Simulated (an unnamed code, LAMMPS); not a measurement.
## Aqueous N(CH3)4+ and BF4-, 3.3 mol of salt per kg of water at 300 K (216 atoms): a reference run and its variants

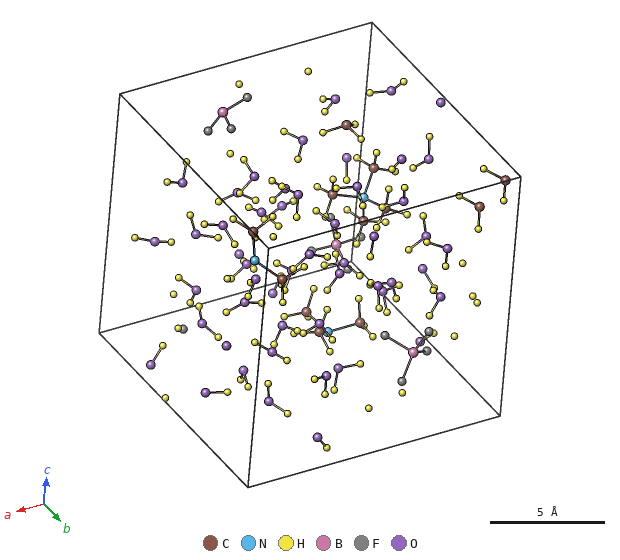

The cell (carbon brown, nitrogen blue, hydrogen yellow, boron pink, fluorine grey, oxygen purple). Bonds to atoms that aren't drawn are left out. Some periodic images of atoms are drawn too.

Density of this cell: 1.06 g/cm³. The cell holds 216 atoms: 12 C, 3 N, 136 H, 3 B, 12 F and 50 O. Its edges and angles: a = 12.933 Å, b = 12.933 Å, c = 12.933 Å, α = 90.0°, β = 90.0°, γ = 90.0°. 50 H2O, 3 N(CH3)4+, 3 BF4- placed at random, at 1.06 g/cm³; overlaps pushed apart, then 10 ps at 420 K with stiff harmonic cages for PF6 and BF4 with UFF radii; MMFF94 bonds, angles, torsions, charges and radii (Halgren, J. Comput. Chem. 17, 490 (1996)) in harmonic and 12-6 forms; SPC/E water (Berendsen, Grigera and Straatsma, J. Phys. Chem. 91, 6269 (1987)); charges of ions scaled by 0.85. Snapshot after 20 ps at 300 K and fixed volume.

Geometry: as built.

Reference run: Kohn-Sham DFT, PBE+D3(BJ), PAW (set soft_2), plane waves (unnamed code), cutoff 420 eV, Γ point, gaussian smearing of 0.05 eV.

| Quantity | Value |
| --- | --- |
| r.m.s. force component | 0.6465 eV/Å |
| pressure | -1.561 GPa |
| gap (highest filled to lowest empty level) | 4.24 eV |
| SCF cycles | 9 |
| time | 22 s on 8 threads of Arm Neoverse V2, shared host |

Q: Estimate how much each variant changes the results, and its time and memory.
- support functions medium
- cutoff 350 eV
- functional HSE06+D3(BJ)
- functional PBE0+D3(BJ)
- spin polarised
- functional LDA (no dispersion)
- support functions low
- dispersion off

Differences are against the plane-wave reference (Kohn-Sham DFT, PBE+D3(BJ), PAW (set soft_2), plane waves), whose r.m.s. force component is 0.647 eV/Å. Energies are set beside the reference only for runs with its functional, potentials and electron count. The program adds a Pulay correction for the finite basis to its stress, so pressure follows the cutoff otherwise than in a code without one. Times are for 8 threads of Arm Neoverse V2, shared host. The reference's time includes ELF and grids, which some other runs skip.

| run | Δ force, r.m.s. (meV/Å) | share of r.m.s. force (%) | Δ energy (meV/atom) | Δ pressure (GPa) | Δ gap (eV) | cycles | time | host memory (GiB) |
| --- | --- | --- | --- | --- | --- | --- | --- | --- |
| reference | - | - | - | - | - | 9 | 22 s | 3.2 |
| support functions medium | 10.6 | 1.63 | -5.27 | -0.0643 | 2.0e-4 | 13 | 99 s | 4.4 |
| cutoff 350 eV | 15.2 | 2.35 | 35.9 | 0.079 | -0.0087 | 9 | 16 s | 2.5 |
| functional HSE06+D3(BJ) | 316 | 48.9 | - | -2.20 | 1.82 | 16 | 6.2 min | 8.2 |
| functional PBE0+D3(BJ) | 317 | 49.0 | - | -2.30 | 2.59 | 17 | 6.2 min | 8.2 |
| spin polarised § | 0.02 | 0.0032 | 0 | 1.0e-4 | 0 | 12 | 27 s | 3.7 |
| functional LDA (no dispersion) | 213 | 32.9 | - | -1.42 | -0.250 | 10 | 22 s | 3.0 |
| support functions low | 10.5 | 1.62 | -5.27 | -0.0629 | -5.0e-4 | 11 | 87 s | 3.8 |
| dispersion off | 3.03 | 0.469 | - | 0.618 | 0 | 9 | 22 s | 3.2 |

§ No starting moments were typed, so this run doesn't test for magnetism.

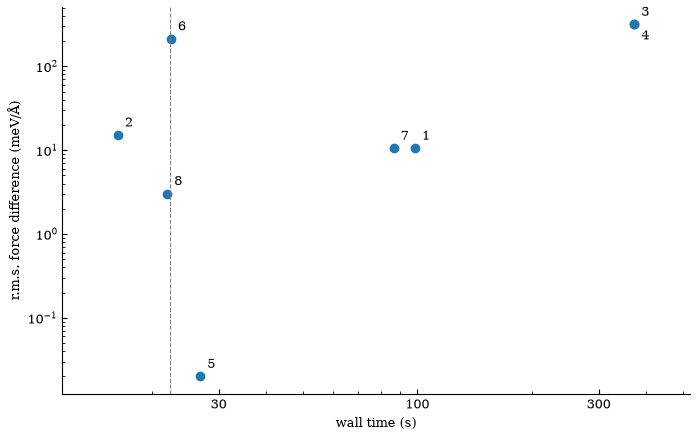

Force difference from the reference against wall time; the dashed line marks the reference's time. Points: 1 support functions medium; 2 cutoff 350 eV; 3 functional HSE06+D3(BJ); 4 functional PBE0+D3(BJ); 5 spin polarised; 6 functional LDA (no dispersion); 7 support functions low; 8 dispersion off.

Among the changes of functional, dispersion, potentials or spin set against this reference that can be judged, functional PBE0+D3(BJ) moves the forces most, by 317 meV/Å r.m.s. (49 %). Left aside, for changing more than the model or being in doubt: spin polarised (0.02 meV/Å). Among numerical settings the force difference runs from 10 meV/Å (support functions low) to 15 meV/Å (cutoff 350 eV). At 216 atoms the fastest of the runs at a preset level, support functions low, takes roughly 3.9 times the time of plane waves (whose run also made extra analyses, so the like-for-like ratio is larger), in 11 SCF cycles against 9. Differences between support functions and plane waves include what basis error the plane-wave run still has. The gap changes by +1.82 eV with HSE06 (besides, the parameters of the dispersion term change with the functional). 

[Hosts, paths, dates, database ids (printed as entryN), source tags and the programs' standing remarks are cut or masked in the printed files.]

[The MMFF94 radii named for the starting cell were scaled by 0.96; in molecules described by MMFF94, hydrogen bound to N, O or S took a small fixed 12-6 site in their place.]
